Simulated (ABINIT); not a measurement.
# CaS (Oldhamite): Bethe-Salpeter spectra with ABINIT, part 3 of 3

Aim: the absorption spectrum of CaS (Oldhamite) with electron-hole interaction, and what each part of the kernel does.

ABINIT 10.8.3; PBE and many-body steps on it, plane waves. Known limits of the many-body steps: not at the basis limit; bindings not settled in the k mesh.

So far. Step 9 (Dielectric constant by perturbation theory): The field response gives a mean ε∞ of 5.02, which the model screening below takes as its input. Step 11 (Empty states on the mesh, 6×6×6 mesh, 22 bands): On this mesh the gap is 2.409 eV.

The database entry behind the starting cell differs from later determinations by our own check (0.1 to 0.3 % short, probably kX units), so it need not match the best structure at ambient conditions.

### 13. Empty states on the mesh, 8×8×8 mesh, 22 bands

This step: DFT, PBE, plane waves, norm-conserving pseudopotentials.

File run.abi:

```
acell 3*1.0 Angstrom
rprim 
  -0.000000000000 2.843000000000 2.843000000000
  2.843000000000 -0.000000000000 2.843000000000
  2.843000000000 2.843000000000 -0.000000000000
ntypat 2
znucl 20 16
natom 2
typat 1 2
xred 
  0.000000000000 0.000000000000 0.000000000000
  0.500000000000 0.500000000000 0.500000000000
pp_dirpath "pseudos"
pseudos "Ca.upf, S.upf"
ecut 28
ngkpt 8 8 8
nshiftk 1
shiftk 0.11 0.21 0.31
kptopt 3
chksymbreak 0
iscf -2
irdden 1
istwfk *1
nband 22
nbdbuf 4
tolwfr 1e-09
nstep 60
prtvol 0
indata_prefix "in"
outdata_prefix "out"
tmpdata_prefix "tmp"
```

Launch:

```bash
$ OMP_NUM_THREADS=1 mpirun -n 4 abinit run.abi > log
```

Numbers of over 12 decimals in the logs are rounded to 6 here.

What it wrote:

```text
.Version 10.8.3 of ABINIT. v10.8.2 released Aug 2026.

 Symmetries : space group Fm -3 m (#225); Bravais cF (face-center cubic)
[... echo of the input left out ...]
== DATASET  1 ==================================================================
-   mpi_nproc: 4, omp_nthreads: 1 (-1 if OMP is not activated)

--- !DatasetInfo
iteration_state: {dtset: 1, }
dimensions: {natom: 2, nkpt: 512, mband: 22, nsppol: 1, nspinor: 1, nspden: 1, mpw: 2211, }
cutoff_energies: {ecut:  28.0, pawecutdg:  -1.0, }
[...]
-1.28618   -0.58704   -0.58699   -0.58698   -0.26134    0.15267    0.15428    0.15446
   0.30751    0.30871    0.30889    0.31079    0.33014    0.33141    0.55520    0.63238
   0.63303    0.63482    0.72781    0.73854    0.77275    0.77470
 prteigrs : prtvol=0 or 1, do not print more k-points.

== END DATASET(S) ==============================================================
================================================================================

 -outvars: echo values of variables after computation  --------
            nband          22
             nkpt         512
          spgroup         225
 [... the other variables as echoed above ...]

 Calculation completed.
```

Wall time 2 min (4 MPI ranks of Arm Neoverse V1, shared host); peak memory 0.63 GiB; 8 min of CPU time.

Numbers from this step:

```
gap                                                           : 2.385 eV
k of the valence top                                          : 0.0138, 0.0263, 0.0388
k of the conduction bottom                                    : 0.0138, -0.4737, -0.4612
least direct gap                                              : 3.184 eV
k points computed                                             : 512
lowest point of the top converged band, above the valence top : 11.67 eV
```

On this mesh the gap is 2.385 eV.

### 14. Denser, shifted k mesh (8×8×8)

This step: Bethe-Salpeter equation on PBE with a scissors shift, plane waves, norm-conserving pseudopotentials.

Edit run.abi of step 13 so:

```diff
@@ -20,10 +20,23 @@
 chksymbreak 0
-iscf -2
+istwfk *1
+occopt 1
+irdwfk 1
+optdriver 99
+bs_calctype 1
+mbpt_sciss 1.898 eV
+bs_loband 6
+nband 12
+bs_exchange_term 1
+bs_coulomb_term 21
+bs_coupling 0
+bs_algorithm 2
+bs_freq_mesh 0 11 0.1 eV
+zcut 0.15 eV
+ecuteps 3
+ecutwfn 14
+inclvkb 2
+mdf_epsinf 5.02
 irdden 1
-istwfk *1
-nband 22
-nbdbuf 4
-tolwfr 1e-09
-nstep 60
-prtvol 0
+bs_haydock_niter 300
+bs_haydock_tol -0.02 0
 indata_prefix "in"
```

What it wrote:

```text
.Version 10.8.3 of ABINIT. v10.8.2 released Aug 2026.

 Symmetries : space group Fm -3 m (#225); Bravais cF (face-center cubic)
[... echo of the input left out ...]
== DATASET  1 ==================================================================
-   mpi_nproc: 4, omp_nthreads: 1 (-1 if OMP is not activated)

--- !DatasetInfo
iteration_state: {dtset: 1, }
dimensions: {natom: 2, nkpt: 512, mband: 12, nsppol: 1, nspinor: 1, nspden: 1, mpw: 789, }
cutoff_energies: {ecut:  14.0, pawecutdg:  -1.0, }
[...]
0.1000   4.2573   0.0037   3.4072   0.0014   3.7042   0.0020
   0.2000   4.2610   0.0075   3.4086   0.0028   3.7062   0.0040
[...]
0.8000   4.3378   0.0318   3.4365   0.0113   3.7466   0.0165
   0.9000   4.3604   0.0364   3.4446   0.0129   3.7583   0.0188

== END DATASET(S) ==============================================================
================================================================================

 -outvars: echo values of variables after computation  --------
           etotal      0.0000000000E+00
            nband          12
             nkpt         512
          spgroup         225
 [... the other variables as echoed above ...]

 Calculation completed.
```

The job ended after 5.9 min (4 MPI ranks; peak memory 2.4 GiB; 23 min of CPU time).

Numbers from this step:

- direct gap of the transition levels: 5.082 eV
- transitions in the window: 6144
- Coulomb term of one mesh cell: 0.2842 eV

### 15. Two recursion steps

Edit run.abi of step 14 so:

```diff
@@ -15,6 +15,6 @@
 ecut 28
-ngkpt 8 8 8
+ngkpt 6 6 6
 nshiftk 1
-shiftk 0.11 0.21 0.31
-kptopt 3
+shiftk 0 0 0
+kptopt 1
 chksymbreak 0
@@ -26,17 +26,15 @@
 mbpt_sciss 1.898 eV
-bs_loband 6
-nband 12
+bs_loband 7
+nband 10
 bs_exchange_term 1
-bs_coulomb_term 21
+bs_coulomb_term 11
 bs_coupling 0
 bs_algorithm 2
-bs_freq_mesh 0 11 0.1 eV
+bs_freq_mesh 0 8 0.05 eV
 zcut 0.15 eV
-ecuteps 3
+ecuteps 4
 ecutwfn 14
 inclvkb 2
-mdf_epsinf 5.02
-irdden 1
-bs_haydock_niter 300
-bs_haydock_tol -0.02 0
+irdscr 1
+bs_haydock_niter 2
 indata_prefix "in"
```

What it wrote:

```text
.Version 10.8.3 of ABINIT. v10.8.2 released Aug 2026.

 Symmetries : space group Fm -3 m (#225); Bravais cF (face-center cubic)
[... echo of the input left out ...]
== DATASET  1 ==================================================================
-   mpi_nproc: 4, omp_nthreads: 1 (-1 if OMP is not activated)

--- !DatasetInfo
iteration_state: {dtset: 1, }
dimensions: {natom: 2, nkpt: 16, mband: 10, nsppol: 1, nspinor: 1, nspden: 1, mpw: 786, }
cutoff_energies: {ecut:  14.0, pawecutdg:  -1.0, }
electrons: {nelect:   1.60000000E+01, charge:   0.00000000E+00, occopt:   1.00000000E+00, tsmear:   1.00000000E-02, }

 Exciton: Calculation of dielectric properties by solving the Bethe-Salpeter equation
 in frequency domain and reciprocal space on a transitions basis set.
 Based on a program developed by L. Reining, V. Olevano, F. Sottile,
 S. Albrecht, and G. Onida. Incorporated in ABINIT by M. Giantomassi.

.Using double precision arithmetic ; gwpc =  8

[... cell and pseudopotentials left out ...]
--------------------------------------------------------------------------------

 ==== K-mesh for the wavefunctions ====
 Number of points in the irreducible wedge :    16
[... list of points left out ...]
 Together with 48 symmetry operations and time-reversal symmetry
 yields   216 points in the full Brillouin Zone.

 ==== Q-mesh for the screening function ====
 Number of points in the irreducible wedge :    16
[... list of points left out ...]
 Together with 48 symmetry operations and time-reversal symmetry
 yields   216 points in the full Brillouin Zone.

 vcoul_init : cutoff-mode = AUXILIARY_FUNCTION
 q-points for optical limit:   1
     1)      0.000010    0.000020    0.000030
 setmesh: FFT mesh size selected  =    20x   20x   20
[...]
q = (  0.987337  0.000000  0.000000) [r.l.u.]
 q = (  0.000000  0.987337  0.000000) [r.l.u.]
 q = (  0.000000  0.000000  0.987337) [r.l.u.]
 q = (  0.000000  0.855059  0.855059) [r.l.u.]
 q = (  0.855059  0.000000  0.855059) [r.l.u.]
 q = (  0.855059  0.855059  0.000000) [r.l.u.]
 Number of electrons calculated from density =   15.9948; Expected =   16.0000
 average of density, n =  0.051573
 r_s =    1.6666
 omega_plasma =   21.9062 [eV]

. Writing resonant excitonic Hamiltonian on file out_BSR; file size=   0.01 [Gb].
 Writing KS-RPA macroscopic dielectric function without local fields to file: out_RPA_NLF_MDF
 Writing GW-RPA macroscopic dielectric function without local fields to file: out_GW_NLF_MDF
 WARNING: Haydock algorithm did not converge within   2.00E-02 after 2 iterations.
 WARNING: Haydock algorithm did not converge within   2.00E-02 after 2 iterations.
 WARNING: Haydock algorithm did not converge within   2.00E-02 after 2 iterations.
 WARNING: Haydock algorithm did not converge within   2.00E-02 after 2 iterations.
 WARNING: Haydock algorithm did not converge within   2.00E-02 after 2 iterations.
 WARNING: Haydock algorithm did not converge within   2.00E-02 after 2 iterations.
 Writing EXC Macroscopic dielectric function to file: out_EXC_MDF

 Macroscopic dielectric function:
 omega [eV] <KS_RPA_nlf>  <GW_RPA_nlf>  <BSE>
   0.0000   3.2893   0.0000   2.6485   0.0000   3.2884   0.0000
   0.0500   3.2896   0.0016   2.6486   0.0005   3.2887   0.0017
   0.1000   3.2904   0.0032   2.6489   0.0011   3.2896   0.0034
[...]
0.4000   3.3062   0.0129   2.6543   0.0044   3.3069   0.0140
   0.4500   3.3108   0.0146   2.6559   0.0049   3.3118   0.0158

== END DATASET(S) ==============================================================
================================================================================

 -outvars: echo values of variables after computation  --------
           etotal      0.0000000000E+00
            nband          10
             nkpt          16
          spgroup         225
 [... the other variables as echoed above ...]

 Calculation completed.
```

The job ended after 11 s (4 MPI ranks; peak memory 0.33 GiB; 44 s of CPU time).

The run ended normally, though the input holds a fault or crude settings.

The fault put into this input: two recursion steps.

### 16. The runs together

Times are wall times on 4 MPI ranks of Arm Neoverse V1, shared host, good to a factor of about two.

```
                                   run   mesh  transitions  broadening (eV)  direct gap (eV)  lowest state (eV)  binding (eV)  mesh cell's term (eV)  tallest peak (eV)  height     time
                              excitons  6×6×6         1944             0.15            5.060              4.629         0.431                  0.404               6.60    6.83     70 s
            triplet (no exchange term)  6×6×6         1944             0.15            5.060              4.613         0.447                  0.404                  -       -     67 s
                   beyond Tamm-Dancoff  6×6×6          864             0.15            5.060              4.630         0.430                  0.404               5.45    5.96     43 s
RPA with local fields (no direct term)  6×6×6         1944             0.15            5.060                  -             -                      -               8.30    8.94    3.2 s
                       model screening  6×6×6         1944             0.15            5.060                  -             -                  0.379               7.80    7.19     40 s
                shifted k mesh (6×6×6)  6×6×6         3888             0.15            5.098                  -             -                  0.379               6.70    8.54  2.5 min
        denser, shifted k mesh (8×8×8)  8×8×8         6144             0.15            5.082                  -             -                  0.284               7.10    6.67  5.9 min
```

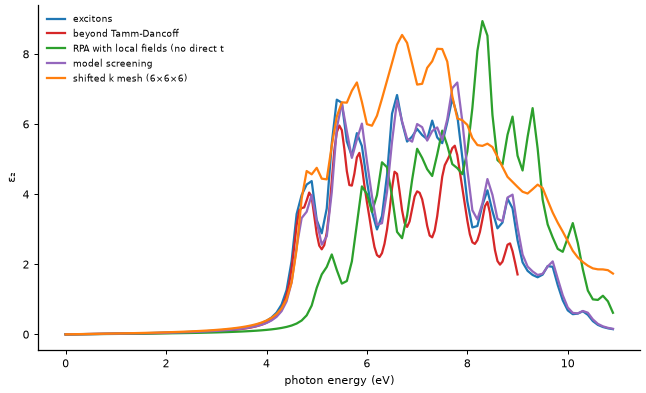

The spectra of the runs.

### 17. Summary of results

| Item | Value |
| --- | --- |
| excitons | lowest state 4.629 eV (not settled in the k mesh) |
| triplet (no exchange term) | lowest state 4.613 eV (not settled in the k mesh) |
| beyond Tamm-Dancoff | lowest state 4.630 eV (not settled in the k mesh) |
| RPA with local fields (no direct term) | tallest peak 8.3 eV |
| model screening | tallest peak 7.8 eV |
| shifted k mesh (6×6×6) | tallest peak 6.7 eV |
| denser, shifted k mesh (8×8×8) | tallest peak 7.1 eV |

What this shows: On the 6×6×6 mesh the lowest exciton lies at 4.629 eV, 0.431 eV below the direct gap; one cell of the mesh carries a screened Coulomb term of 0.40 eV, so this binding is not shown settled. Triplet (no exchange term), against «excitons (6×6×6)»: the lowest state moves by −0.016 eV (keys changed: bs_exchange_term and bs_freq_mesh). Triplets are dark. Beyond Tamm-Dancoff, against «excitons (6×6×6)»: the lowest state stays within 0.01 eV (keys changed: bs_loband, nband, bs_coupling and bs_freq_mesh). RPA with local fields (no direct term), against «excitons (6×6×6)»: the tallest peak goes from 6.60 eV to 8.30 eV (keys changed: bs_coulomb_term, bs_algorithm, bs_haydock_niter and bs_haydock_tol). Model screening, against «excitons (6×6×6)»: the tallest peak goes from 6.60 eV to 7.80 eV (keys changed: bs_coulomb_term, bs_algorithm, irdscr, mdf_epsinf, irdden, bs_haydock_niter and bs_haydock_tol). Shifted k mesh (6×6×6), against «model screening (6×6×6)»: the tallest peak goes from 7.80 eV to 6.70 eV (keys changed: shiftk, kptopt, nband and ecuteps). Denser, shifted k mesh (8×8×8), against «shifted k mesh (6×6×6)»: the tallest peak goes from 6.70 eV to 7.10 eV (keys changed: ngkpt, nband and the band window). For «beyond Tamm-Dancoff» the program prints the energy to 0.01 eV alone, so further digits and smaller shifts mean nothing. A rigid shift treats all transitions alike. In the G0W0 table the openings from the upper filled bands to the empty bands at the same k run from +1.99 to +3.05 eV (median +2.40), where the shift is +1.90 eV, so peaks stand off by such differences. Lines within a few meV of each other can be one level split by numerical noise, or distinct levels. Screening is static and electronic alone, and only transitions inside the band window count.

[Paths, hosts, dates, memory and timing lines, banners, echoed tables and standing remarks are left out of the program output.]

[Logs are printed without paths, hosts, clocks, repeated set-up lines and the standing remarks that a program may print on its own settings, such as how far it seeks lower states.]

[Runs of the session that timed out or met a known fault of the program may be left out.]

[Hosts, paths, dates, database ids (printed as entryN), source tags and the programs' standing remarks are cut or masked in the printed files.]

[G0W0 gaps are taken among the corrected bands and points alone; a level outside them can change the order at an edge.]

[Where the unnamed code stands beside ABINIT at settings called matched, ABINIT's density can come from a denser mesh and the files from another edition; pairs whose starting gaps differed by over 0.03 eV were left out, so agreement reads better than it is.]
